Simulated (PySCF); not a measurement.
# LiO (lithium oxide) at UM06-L/def2-TZVPPD

Aim: the energy change on altering one bond length of LiO (lithium oxide) at UM06-L/def2-TZVPPD, from 2 runs. 

The results are computed with PySCF 2.14.0.

5 further runs of the same task are left out: 2 that didn't finish, 3 set aside as unsound or not needed.

## (1) The structure to begin with

The species is LiO (2 atoms), meant as a doublet with charge 0. SMILES: `[Li][O]`. Geometry: a GFN2-xTB relaxation, a rough one for these elements and not checked as a minimum.

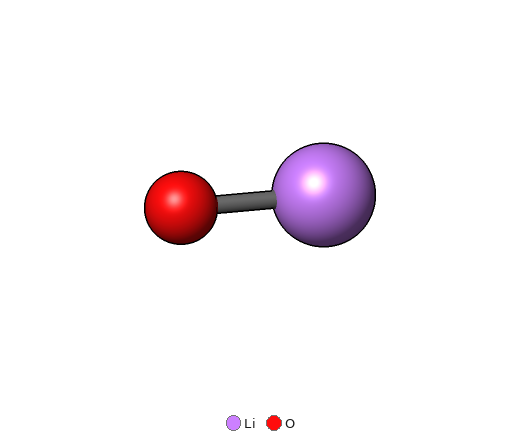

Viewed from a chosen angle; lithium purple, oxygen red.

## (2) The energy at UM06-L/def2-TZVPPD

run.py reads:

```python
# lithium oxide
from pyscf import gto, dft

mol = gto.M(
    atom='''
Li       0.000000       0.000000       0.000000
O        0.000000       0.000000       1.565800
''',
    max_memory=1860,
    basis='def2-tzvppd',
    verbose=3,
    spin=1,
)

mf = dft.UKS(mol)
mf.xc = 'm06-l'
mf.conv_tol = 1e-10
mf.grids.level = 5
mf.kernel()
if not mf.converged:
    mf = mf.newton().run(mf.mo_coeff, mf.mo_occ)

e_tot = mf.e_tot
print('Final energy', e_tot)
```

The run is started by

```bash
$ OMP_NUM_THREADS=1 python run.py
```

Output:

```text
WARN: HOMO -0.413877014743597 >= LUMO -0.413877014743613

converged SCF energy = -82.7068570421771  <S^2> = 0.755921  2S+1 = 2.0059123
Final energy -82.70685704217715
```

Wall time 16 s (1 thread of Arm Neoverse V1, shared host); peak memory 0.34 GiB.

## (3) The distorted shape, same level

geometry.xyz reads:

```xyz
2

Li     0.000000     0.000000    -1.252600
O      0.000000     0.000000     1.565800
```

run.py reads:

```python
from pyscf import gto, dft

mol = gto.M(
    atom='geometry.xyz',
    charge=0,
    spin=1,
    max_memory=1860,
    basis='def2-tzvppd',
    verbose=4,
)

mf = dft.UKS(mol, xc='m06-l')
mf.conv_tol = 1e-10
mf.grids.level = 5
mf.kernel()
if not mf.converged:
    mf = mf.newton().run(mf.mo_coeff, mf.mo_occ)

energy = mf.e_tot
print(f'total energy: {energy:.8f} hartree')
```

The run is started by

```bash
$ OMP_NUM_THREADS=1 python run.py
```

Output:

```text
PySCF version 2.14.0

[INPUT] num. atoms = 2
[INPUT] num. electrons = 11
[INPUT] charge = 0
[INPUT] spin (= nelec alpha-beta = 2S) = 1
[INPUT] symmetry False subgroup None
[INPUT] Mole.unit = angstrom
[INPUT] Symbol           X                Y                Z      unit          X                Y                Z       unit  Magmom
[INPUT]  1 Li     0.000000000000   0.000000000000  -1.252600000000 AA    0.000000000000   0.000000000000  -2.367070943630 Bohr   0.0
[INPUT]  2 O      0.000000000000   0.000000000000   1.565800000000 AA    0.000000000000   0.000000000000   2.958933165844 Bohr   0.0

nuclear repulsion = 4.50619254260573
number of shells = 24
number of NR pGTOs = 83
number of NR cGTOs = 62
basis = def2-tzvppd
ecp = {}

******** <class 'pyscf.dft.uks.UKS'> ********
method = UKS
initial guess = minao
damping factor = 0
level_shift factor = 0
DIIS = <class 'pyscf.scf.diis.CDIIS'>
diis_start_cycle = 1
diis_space = 8
diis_damp = 0
SCF conv_tol = 1e-10
SCF conv_tol_grad = None
SCF max_cycles = 50
direct_scf = True
direct_scf_tol = 1e-13
number electrons alpha = 6  beta = 5
XC library pyscf.dft.libxc version 7.0.0
    S. Lehtola, C. Steigemann, M. J.T. Oliveira, and M. A.L. Marques.,  SoftwareX 7, 1–5 (2018)
XC functionals = m06-l
    Y. Zhao and D. G. Truhlar.,  Theor. Chem. Acc. 120, 215 (2008)
radial grids:
    Treutler-Ahlrichs [JCP 102, 346 (1995); DOI:10.1063/1.469408] (M4) radial grids
[... 12 lines left out ...]
WARN: beta  nocc = 5  HOMO -0.346588460117158 >= LUMO -0.346588460117151
[... 1 line left out ...]
WARN: HOMO -0.346588460117133 >= LUMO -0.346588460117151
[... 122 lines left out ...]
converged SCF energy = -82.6427892793064  <S^2> = 0.7694108  2S+1 = 2.0193175
total energy: -82.64278928 hartree
```

Wall time 29 s (1 thread of Arm Neoverse V1, shared host); peak memory 0.34 GiB.

## (4) What came out

At UM06-L/def2-TZVPPD:

```
                                                          quantity         value
                                         first shape: total energy  -82.70686 Eh
                                        first shape: dipole moment        6.17 D
                   first shape: HOMO energy (highest over α and β)      -4.50 eV
                    first shape: LUMO energy (lowest over α and β)      -2.61 eV
                                                 first shape: ⟨S²⟩         0.756
                                     distorted shape: total energy  -82.64279 Eh
                                    distorted shape: dipole moment       10.21 D
               distorted shape: HOMO energy (highest over α and β)      -2.97 eV
                distorted shape: LUMO energy (lowest over α and β)      -2.74 eV
                                             distorted shape: ⟨S²⟩         0.769
energy change with the Li1–O2 bond stretched from 1.566 to 2.818 Å      1.743 eV
```

What this shows: With the Li1–O2 bond stretched from 1.566 to 2.818 Å the energy rises by 1.74 eV (168 kJ/mol). The first shape isn't relaxed at this level, so the change isn't measured from a minimum.
